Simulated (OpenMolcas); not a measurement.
**Multiconfigurational calculation for Pa⁴⁺**

Pa⁴⁺, among 8 point charges of −0.5 e at 2.29 Å, cube (Oh), whose field is part of the energies. Computed at this level: state-averaged CASSCF, active space 1 electron in the shell 5f, basis ANO-RCC-VDZP, DKH2 scalar Hamiltonian, spin-orbit coupling by RASSI with atomic mean-field integrals (OpenMolcas).

**Input file**
```
&GATEWAY
Coord
1

Pa 0.0 0.0 0.0
Basis=ANO-RCC-VDZP
Group=XYZ
NoMove
AngMom=0.0 0.0 0.0
AMFI
XField
4 Angstrom 0
1.322132 1.322132 1.322132 -0.500000
1.322132 1.322132 -1.322132 -0.500000
1.322132 -1.322132 1.322132 -0.500000
1.322132 -1.322132 -1.322132 -0.500000
&SEWARD
&RASSCF
FileOrb=start.orb
Symmetry=2
Spin=2
nActEl=1 0 0
Inactive=21 22
Ras2=0 7
CIRoot=7 7 1
SDav=7
CIMx=300
Iter=120 100
PrWF=0.3
OrbListing=Nothing
MaxOrb=0
>>> COPY $Project.JobIph JOB001
&RASSI
NrOfJobIphs=1 7
1 2 3 4 5 6 7
IphNames
JOB001
EJob
SpinOrbit
DIPRint=1.0
SOCoupling=1000.0
Subsets=2
Property=9
'ANGMOM' 1 'ANGMOM' 2 'ANGMOM' 3 'MLTPL  1' 1 'MLTPL  1' 2 'MLTPL  1' 3
'AMFI' 1 'AMFI' 2 'AMFI' 3
SOProperty=3
'ANGMOM' 1 'ANGMOM' 2 'ANGMOM' 3
```

The file start.orb holds starting orbitals from an earlier step. A driver script formed the levels outside the program, from RASSI's spin-orbit matrix and the active-space energies, averaged over the components of each term or state.

Command:
```bash
OMP_NUM_THREADS=1 MOLCAS_MEM=2252 MOLCAS_PROJECT=a pymolcas a.inp > a.log  # once for each step of the input, in one work folder
```

**Log (extracts)**
```
--- SEWARD ---
Basis set label: PA.ANO-RCC...8S7P5D3F1G.

      Electronic valence basis set:
      ------------------
      Associated Effective Charge  91.000000 au
      Associated Actual Charge     91.000000 au
      Nuclear Model: Point charge

      Shell  nPrim  nBasis  Cartesian Spherical Contaminant
         s      27       8        X
         p      24       7        X
         d      18       5                 X
         f      14       3                 X
         g       6       1                 X
                  Relativistic Douglas-Kroll-Hess integrals:
                    - DKH order of Hamiltonian: 2
                    - DKH order of Properties : 0
                  Atomic mean-field integrals
--- RASSCF ---
Wave function specifications:
      -----------------------------

      Number of closed shell electrons          86
      Number of electrons in active shells       1
      Max number of holes in RAS1 space          0
      Max nr of electrons in RAS3 space          0
      Number of inactive orbitals               43
      Number of active orbitals                  7
      Number of secondary orbitals              34
      Spin quantum number                      0.5
      State symmetry                             2
Orbital specifications:
      -----------------------

      Symmetry species                           1   2
                                                ag  au
      Frozen orbitals                            0   0
      Inactive orbitals                         21  22
      Active orbitals                            0   7
      RAS1 orbitals                              0   0
      RAS2 orbitals                              0   7
      RAS3 orbitals                              0   0
      Secondary orbitals                        21  13
      Deleted orbitals                           0   0
      Number of basis functions                 42  42
      Number of CSFs                             7
      Number of root(s) required                 7
      Iter CI   SX   CI       RASSCF       Energy    max ROT     max BLB   max BLB  Level Ln srch  Step   QN
          iter iter root      energy       change     param      element    value   shift minimum  type update
 Nr of preliminary CI iterations:   1
      Total energies have been shifted. Add               -27000.00 au
        1   1    6    0  -179.03332885    0.00E+00   1.64E-01*  21  31 2  2.08E-01*  0.16   0.00    SX    NO
        2   1    6    0  -179.11954277   -8.62E-02* -2.87E-02   18  31 1  5.97E-02*  0.30   0.00    SX    NO
        3   1    6    0  -179.12365714   -4.11E-03* -5.41E-03   21  31 2  1.17E-02*  0.28   0.00    SX    NO
        4   1    5    0  -179.12389914   -2.42E-04* -1.94E-03   18  31 1  3.11E-03*  0.28   0.00    SX    NO
        5   1    5    0  -179.12391518   -1.60E-05* -2.47E-04   22  32 2  8.38E-04*  0.28   0.95    QN   YES
        6   1    4    0  -179.12391644   -1.25E-06*  7.58E-05   22  26 2 -1.65E-04*  0.28   1.23    QN   YES
        7   1    4    0  -179.12391651   -7.49E-08*  2.81E-05   22  26 2 -5.67E-05   0.28   1.15    QN   YES
        8   1    3    0  -179.12391652   -6.62E-09  -1.17E-05   22  32 2 -1.94E-05   0.28   1.49    QN   YES
      Convergence after  8 iterations
        9   1    3    0  -179.12391652   -1.15E-09  -1.17E-05   20  30 2 -2.50E-06   0.28   1.49    QN   YES
      Natural orbitals and occupation numbers for root  1
      sym 2:   0.000000   0.000000   0.000000   1.000000   0.000000   0.000000   0.000000
      Natural orbitals and occupation numbers for root  2
      sym 2:   0.000000   0.000000   1.000000   0.000000   0.000000   0.000000  -0.000000
      Natural orbitals and occupation numbers for root  3
      sym 2:  -0.000000   0.000000  -0.000000   0.000000  -0.000000  -0.000000   1.000000
::    RASSCF root number  1 Total energy: -27179.12518206
::    RASSCF root number  2 Total energy: -27179.12518206
::    RASSCF root number  3 Total energy: -27179.12518206
::    RASSCF root number  4 Total energy: -27179.12409042
::    RASSCF root number  5 Total energy: -27179.12409042
::    RASSCF root number  6 Total energy: -27179.12409042
::    RASSCF root number  7 Total energy: -27179.11959819
--- RASSI ---
SPIN-FREE ENERGIES:
  (Shifted by EMIN (a.u.) =     -27179.1251820562)

 SF State       Relative EMIN(au)   Rel lowest level(eV)    D:o, cm**(-1)      L_eff

     1             0.0000000000        0.0000000000              0.0000         3.0
     2             0.0000000000        0.0000000000              0.0000         3.0
     3             0.0000000000        0.0000000000              0.0000         3.0
     4             0.0010916327        0.0297048378            239.5857         3.0
     5             0.0010916327        0.0297048378            239.5857         3.0
     6             0.0010916327        0.0297048378            239.5857         3.0
     7             0.0055838693        0.1519448240           1225.5177         3.0
     Dipole printing threshold changed to   1.00000000E+00
Eigenvalues of complex Hamiltonian:
   -----------------------------------
  (Shifted by EMIN (a.u.) =     -27179.1251820562)

 SO State       Relative EMIN(au)   Rel lowest level(eV)    D:o, cm**(-1)     J-value

     1            -0.0162212885        0.0000000003              0.0000         1.8
     2            -0.0162212885        0.0000000000              0.0000         2.1
     3            -0.0162212885        0.0000000000              0.0000         2.1
     4            -0.0162212885        0.0000000003              0.0000         1.8
     5            -0.0138771004        0.0637886076            514.4898         2.0
     6            -0.0138771004        0.0637886076            514.4898         2.0
     7             0.0124282885        0.7795947048           6287.8553         2.8
     8             0.0124282885        0.7795947048           6287.8553         2.8
     9             0.0131764664        0.7999536612           6452.0614         2.7
    10             0.0131764664        0.7999536612           6452.0614         2.7
    11             0.0131764663        0.7999536609           6452.0614         2.8
    12             0.0131764663        0.7999536609           6452.0614         2.8
    13             0.0163972233        0.8875949236           7158.9359         2.8
    14             0.0163972233        0.8875949236           7158.9359         2.8
Weights of the five most important spin-orbit-free states for each spin-orbit state.

 SO State  Total energy (au)           Spin-free states, spin, and weights
 -------------------------------------------------------------------------------------------------------
    1        -0.016221       3 0.5  0.2838    2 0.5  0.2171    5 0.5  0.1726    1 0.5  0.1587    4 0.5  0.1331
    2        -0.016221       1 0.5  0.2818    2 0.5  0.2222    6 0.5  0.1923    3 0.5  0.1555    4 0.5  0.0935
    3        -0.016221       1 0.5  0.2810    2 0.5  0.2227    6 0.5  0.1921    3 0.5  0.1559    4 0.5  0.0939
    4        -0.016221       3 0.5  0.2843    2 0.5  0.2174    5 0.5  0.1723    1 0.5  0.1579    4 0.5  0.1334
    5        -0.013877       7 0.5  0.3572    6 0.5  0.2143    4 0.5  0.2143    5 0.5  0.2143    1 0.5  0.0000
    6        -0.013877       7 0.5  0.3572    6 0.5  0.2143    4 0.5  0.2143    5 0.5  0.2143    1 0.5  0.0000
    7         0.012428       1 0.5  0.3333    2 0.5  0.3333    3 0.5  0.3333    5 0.5  0.0000    4 0.5  0.0000
    8         0.012428       1 0.5  0.3333    2 0.5  0.3333    3 0.5  0.3333    5 0.5  0.0000    6 0.5  0.0000
    9         0.013176       6 0.5  0.3720    4 0.5  0.1826    1 0.5  0.1422    2 0.5  0.1159    5 0.5  0.1050
   10         0.013176       6 0.5  0.3716    4 0.5  0.1824    1 0.5  0.1457    2 0.5  0.1151    5 0.5  0.1056
   11         0.013176       5 0.5  0.3341    4 0.5  0.2574    3 0.5  0.1474    2 0.5  0.1118    1 0.5  0.0812
   12         0.013176       5 0.5  0.3347    4 0.5  0.2571    3 0.5  0.1446    2 0.5  0.1111    1 0.5  0.0848
```

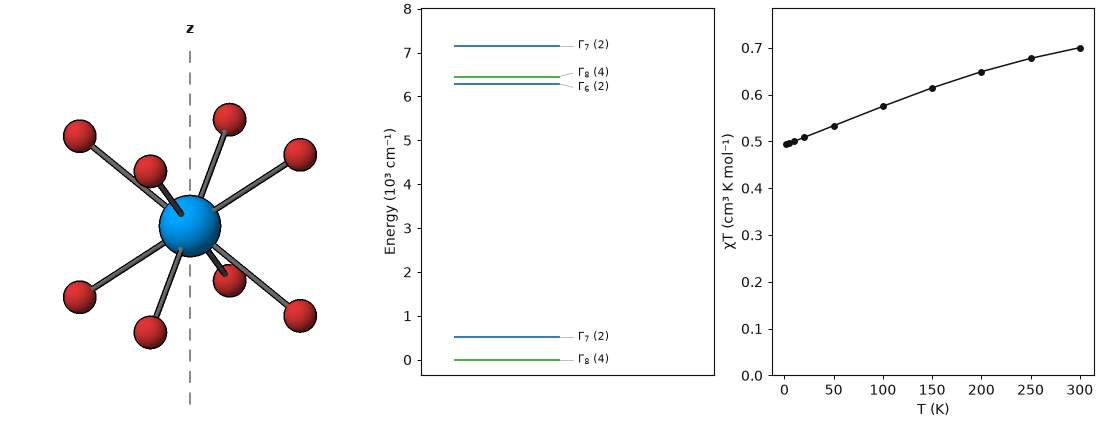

Pa⁴⁺ (5f) among 8 point charges of −0.5 e at 2.29 Å, arranged as: cube (Oh), with its levels and susceptibility. Labels give the representation in O, Td, D4 or D3 as the site allows (double group for half-integer spin) where it could be assigned and, in brackets, the degeneracy; spin-free states, where drawn, share the zero of the spin-orbit levels. Powder susceptibility by Van Vleck's formula. The ground level is Γ₈, 4-fold degenerate, 100 % from states of spin multiplicity 2, effective J = 2.50, with |mJ| = 1/2 the largest share (50 %). The next level lies at 514 cm⁻¹ (Γ₇). The lowest J multiplet spreads over 514 cm⁻¹. χT is 0.493 cm³ K mol⁻¹ at 2 K and 0.700 at 300 K, an effective moment of 2.37 μB.

**Summary**

```tsv
quantity	value
outcome	converged
energy of the lowest spin-free term	−27179.12518 hartree
energy of the lowest spin-orbit level	−27179.14140 hartree
largest spread among components of a term	0.0 cm⁻¹
hardware	1 thread of Arm Neoverse V1, 24 GiB of memory available, shared host
wall time	2.4 s
```

**Remarks**

To bear in mind: point charges have no covalency.
